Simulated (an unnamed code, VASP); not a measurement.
# Cross-check of NaYS2 between VASP and the unnamed code

Aim: how closely do two programs agree when they are given the same cell, functional and k mesh? The cell comes out of the VASP series on this material, whose earlier steps may have relaxed, scaled or displaced it; both programs get it as it stands.

Main program and level: unnamed code; plane waves, with VASP 6.6.1 beside it; relaxation of cell and atoms at PBEsol.

## 1. The structure

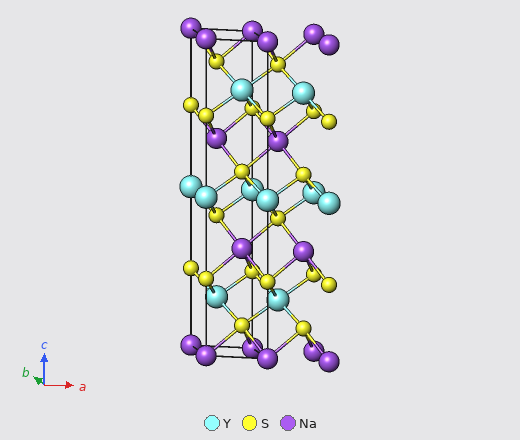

The cell as given, slightly off an axis (yttrium teal, sulfur yellow, sodium purple). 2×1×1 cells are drawn. This picture shows the conventional cell, with its axes. Bonds to atoms that aren't drawn are left out. Some periodic images of atoms are drawn too.

## 2. VASP: relaxation of cell and atoms, PBEsol

The relaxed volume is the usual yardstick between codes: its relative difference is about their pressure difference at one cell divided by the bulk modulus.

Lines of VASP's logs that name or quote its potential files are left out.

INCAR

```
SYSTEM = NaYS2
PREC = Accurate
ENCUT = 450
EDIFF = 1E-06
NELM = 100
ISMEAR = 0
SIGMA = 0.03
LREAL = .FALSE.
ALGO = Normal
GGA = PS
NBANDS = 21
LASPH = .TRUE.
LORBIT = 11
LWAVE = .FALSE.
LCHARG = .FALSE.
KPAR = 8
IBRION = 2
NSW = 50
ISIF = 3
EDIFFG = -0.006
```

POSCAR

```
NaYS2
1.0
    1.9676115815      1.1360010762      6.5862760019
   -1.9676115815      1.1360010762      6.5862760019
    0.0000000000     -2.2720021526      6.5862760019
Y S Na
1 2 1
Direct
    0.5000000000      0.5000000000      0.5000000000
    0.7574263627      0.7574263627      0.7574263627
    0.2425736373      0.2425736373      0.2425736373
    0.0000000000      0.0000000000      0.0000000000
```

KPOINTS

```
Automatic mesh
0
Gamma
6 6 6
0 0 0
```

PAW data sets: Y_sv, S and Na_pv (PBE family, release 64).

Started as:

```bash
mpirun -np 8 vasp_std
```

Numbers of over 12 decimals in the logs are rounded to 6 here.

What it wrote:

```text
[banner, memory and clock lines left out]
running    8 mpi-ranks, on    1 nodes
 distrk:  each k-point on    1 cores,    8 groups
 distr:  one band on    1 cores,    1 groups

 POSCAR found type information on POSCAR Y S Na
 POSCAR found :  3 types and       4 ions
|                                                                             |
|           W    W    AA    RRRRR   N    N  II  N    N   GGGG   !!!           |
|           W    W   A  A   R    R  NN   N  II  NN   N  G    G  !!!           |
|           W    W  A    A  R    R  N N  N  II  N N  N  G       !!!           |
|           W WW W  AAAAAA  RRRRR   N  N N  II  N  N N  G  GGG   !            |
|           WW  WW  A    A  R   R   N   NN  II  N   NN  G    G                |
|           W    W  A    A  R    R  N    N  II  N    N   GGGG   !!!           |
|                                                                             |
|     For optimal performance we recommend to set                             |
|       NCORE = 2 up to number-of-cores-per-socket                            |
|     NCORE specifies how many cores store one orbital (NPAR=cpu/NCORE).      |
|     This setting can greatly improve the performance of VASP for DFT.       |
|     The default, NCORE=1 might be grossly inefficient on modern             |
|     multi-core architectures or massively parallel machines. Do your        |
|     Unfortunately you need to use the default for GW and RPA                |
|     calculations (for HF NCORE is supported but not extensively tested      |
|     yet).                                                                   |
|                                                                             |

|                                                                             |
|               ----> ADVICE to this user running VASP <----                  |
|                                                                             |
|     You enforced a specific xc type in the INCAR file but a different       |
|     [... a line on the potential file left out ...]
|     I HOPE YOU KNOW WHAT YOU ARE DOING!                                     |
|                                                                             |

 LDA part: xc-table for (Slater+PW92), standard interpolation
 POSCAR, INCAR and KPOINTS ok, starting setup
 FFT: planning ... GRIDC
 FFT: planning ... GRID_SOFT
 FFT: planning ... GRID
 WAVECAR not read
 entering main loop
       N       E                     dE             d eps       ncg     rms          rms(c)
DAV:   1     0.196859806723E+03    0.19686E+03   -0.13599E+04  1408   0.126E+03
DAV:   2    -0.648712110614E+01   -0.20335E+03   -0.19258E+03  1474   0.319E+02
DAV:   3    -0.252311368369E+02   -0.18744E+02   -0.18312E+02  2239   0.865E+01
DAV:   4    -0.261026952971E+02   -0.87156E+00   -0.86904E+00  2016   0.149E+01
DAV:   5    -0.261242542722E+02   -0.21559E-01   -0.21555E-01  1899   0.210E+00    0.303E+01
DAV:   6    -0.246214968309E+02    0.15028E+01   -0.33635E+00  1510   0.879E+00    0.227E+01
DAV:   7    -0.246148672932E+02    0.66295E-02   -0.21913E+00  1911   0.713E+00    0.666E+00
DAV:   8    -0.245359831457E+02    0.78884E-01   -0.68623E-01  1480   0.433E+00    0.152E+00
DAV:   9    -0.245296521924E+02    0.63310E-02   -0.55352E-02  1697   0.123E+00    0.364E-01
DAV:  10    -0.245297085950E+02   -0.56403E-04   -0.39842E-03  1918   0.356E-01    0.159E-01
DAV:  11    -0.245297189127E+02   -0.10318E-04   -0.23635E-04  2020   0.884E-02    0.446E-02
DAV:  12    -0.245297213116E+02   -0.23989E-05   -0.29480E-05  1838   0.294E-02    0.279E-02
DAV:  13    -0.245297236429E+02   -0.23313E-05   -0.72220E-06  1755   0.190E-02    0.157E-02
DAV:  14    -0.245297235023E+02    0.14057E-06   -0.10730E-06  1276   0.535E-03
   1 F= -.24529724E+02 E0= -.24529724E+02  d E =-.245297E+02
 curvature:   0.00 expect dE= 0.000E+00 dE for cont linesearch  0.000E+00
 trial: gam= 0.00000 g(F)=  0.622E-08 g(S)=  0.150E-04 ort = 0.000E+00 (trialstep = 0.100E+01)
 search vector abs. value=  0.150E-04
 bond charge predicted
       N       E                     dE             d eps       ncg     rms          rms(c)
DAV:   1    -0.245297977841E+02   -0.74141E-04   -0.18444E-03  1650   0.390E-01    0.753E-02
DAV:   2    -0.245297478365E+02    0.49948E-04   -0.18473E-04  1741   0.865E-02    0.322E-02
DAV:   3    -0.245297252045E+02    0.22632E-04   -0.46153E-05  1876   0.476E-02    0.232E-02
DAV:   4    -0.245297260120E+02   -0.80755E-06   -0.17243E-05  2169   0.156E-02    0.246E-02
DAV:   5    -0.245297277404E+02   -0.17284E-05   -0.15427E-06  1301   0.739E-03    0.750E-03
DAV:   6    -0.245297285122E+02   -0.77178E-06   -0.56322E-07   988   0.431E-03
   2 F= -.24529729E+02 E0= -.24529729E+02  d E =-.500984E-05
 trial-energy change:   -0.000005  1 .order   -0.000007   -0.000015    0.000001
 step:   0.9334(harm=  0.9334)  dis= 0.00001  next Energy=   -24.529730 (dE=-0.699E-05)
 reached required accuracy - stopping structural energy minimisation
```

Parts of OUTCAR (step 2):

```text
ion  position               nearest neighbor table
   1  0.500  0.500  0.500-   3 2.72   3 2.72   2 2.72   2 2.72   3 2.72   2 2.72
   2  0.757  0.757  0.757-   1 2.72   1 2.72   1 2.72
   3  0.243  0.243  0.243-   1 2.72   1 2.72   1 2.72
   4  0.000  0.000  0.000-

  LATTYP: Found a trigonal (rhomboedric) cell.
 ALAT       =     6.9671389647
 COS(alpha) =     0.8404856384

 Subroutine GETGRP returns: Found 12 space group operations
 (whereof 12 operations were pure point group operations)

The static configuration has the point symmetry D_3d.

 Found     32 irreducible k-points:

   k-points           NKPTS =     32   k-points in BZ     NKDIM =     32   number of bands    NBANDS=     21

   dimension x,y,z NGX =    48 NGY =   48 NGZ =   48
   dimension x,y,z NGXF=    96 NGYF=   96 NGZF=   96

   ENCUT  =  450.0 eV  33.07 Ry    5.75 a.u.  12.05 12.05 12.05*2*pi/ulx,y,z

   NELECT =      30.0000    total number of electrons

 k-points in reciprocal lattice and weights: Automatic mesh
   0.00000000  0.00000000  0.00000000       0.005
   0.16666667 -0.00000000  0.00000000       0.028
   0.33333333 -0.00000000 -0.00000000       0.028
   0.50000000 -0.00000000 -0.00000000       0.014
   0.16666667  0.16666667  0.00000000       0.028
   0.33333333  0.16666667  0.00000000       0.056
   0.50000000  0.16666667  0.00000000       0.056
  -0.33333333  0.16666667  0.00000000       0.056
  -0.16666667  0.16666667  0.00000000       0.028
[...]
-0.33333333  0.50000000  0.33333333       0.028
   0.50000000  0.50000000  0.50000000       0.005

 average (electrostatic) potential at core
       1 -36.7858       2 -87.3651       3 -87.3651       4 -45.4751

 E-fermi :   2.4435

 k-point     1 :       0.0000    0.0000    0.0000
  band No.  band energies     occupation
    ...
     11       0.6434      2.00000
     12       0.6434      2.00000
     13       2.1409      2.00000
     14       2.3062      2.00000
     15       2.3062      2.00000
     16       5.7482      0.00000
     17       5.7482      0.00000
     18       6.1933      0.00000
     19       6.4147      0.00000
     20       7.6716      0.00000
    ...

 k-point     2 :       0.1667   -0.0000    0.0000
  band No.  band energies     occupation
    ...
     11       0.3068      2.00000
     12       0.7171      2.00000
     13       1.2357      2.00000
     14       1.9986      2.00000
     15       2.1570      2.00000
     16       5.5321      0.00000
     17       6.2908      0.00000
     18       6.4003      0.00000
     19       7.2074      0.00000
     20       7.7729      0.00000
    ...

 k-point     3 :       0.3333   -0.0000   -0.0000
  band No.  band energies     occupation
    ...
     11      -0.0554      2.00000
     12       0.2616      2.00000
     13       0.7626      2.00000
     14       1.5481      2.00000
     15       1.6586      2.00000
     16       5.1239      0.00000
     17       7.1800      0.00000
     18       7.2010      0.00000
     19       7.7170      0.00000
     20       8.4258      0.00000
    ...

  Total        0.0065153      0.0065153     -0.0047906      0.0000000      0.0000000      0.0000000
  in kB        0.1182628      0.1182628     -0.0869573      0.0000000      0.0000000      0.0000000
  external PRESSURE =       0.0498561 kB  Pullay stress =       0.0000000 kB

  energy-cutoff  :      450.00
  volume of cell :       88.27
      direct lattice vectors                 reciprocal lattice vectors
     1.967207418  1.135767732  6.584232872     0.254167403  0.146743618  0.050625994
    -1.967207418  1.135767732  6.584232872    -0.254167403  0.146743618  0.050625994
     0.000000000 -2.271535465  6.584232872     0.000000000 -0.293487237  0.050625994

 POSITION                                       TOTAL-FORCE (eV/Angst)
 -----------------------------------------------------------------------------------
      0.00000     -0.00000      9.87635        -0.000000     -0.000000     -0.000000
      0.00000     -0.00000     14.96120        -0.000000      0.000000     -0.004943
      0.00000     -0.00000      4.79150         0.000000     -0.000000      0.004943
      0.00000     -0.00000     19.75270         0.000000     -0.000000     -0.000000
 -----------------------------------------------------------------------------------
    total drift:                                0.000000      0.000000     -0.000000

  FREE ENERGIE OF THE ION-ELECTRON SYSTEM (eV)
  ---------------------------------------------------
  free  energy   TOTEN  =       -24.5297285122 eV

  energy  without entropy=      -24.5297285122  energy(sigma->0) =      -24.52972851

 reached required accuracy - stopping structural energy minimisation

 total charge
# of ion       s       p       d       f       tot
--------------------------------------------------
    1        2.184   6.425   0.932   0.072   9.613
    2        1.315   2.452   0.000   0.000   3.767
    3        1.315   2.452   0.000   0.000   3.767
    4        0.048   5.985   0.000   0.000   6.034
--------------------------------------------------
tot          4.862  17.315   0.932   0.072  23.181

[... 3 further parts left out ...]
```

[end of part 1 of 2]

[Lines on the potential files, build, host, timing and source positions are cut from VASP's logs without a mark.]

[Logs are printed without paths, hosts, clocks, repeated set-up lines and the standing remarks that a program may print on its own settings, such as how far it seeks lower states.]

[Hosts, paths, dates, database ids (printed as entryN), source tags and the programs' standing remarks are cut or masked in the printed files.]
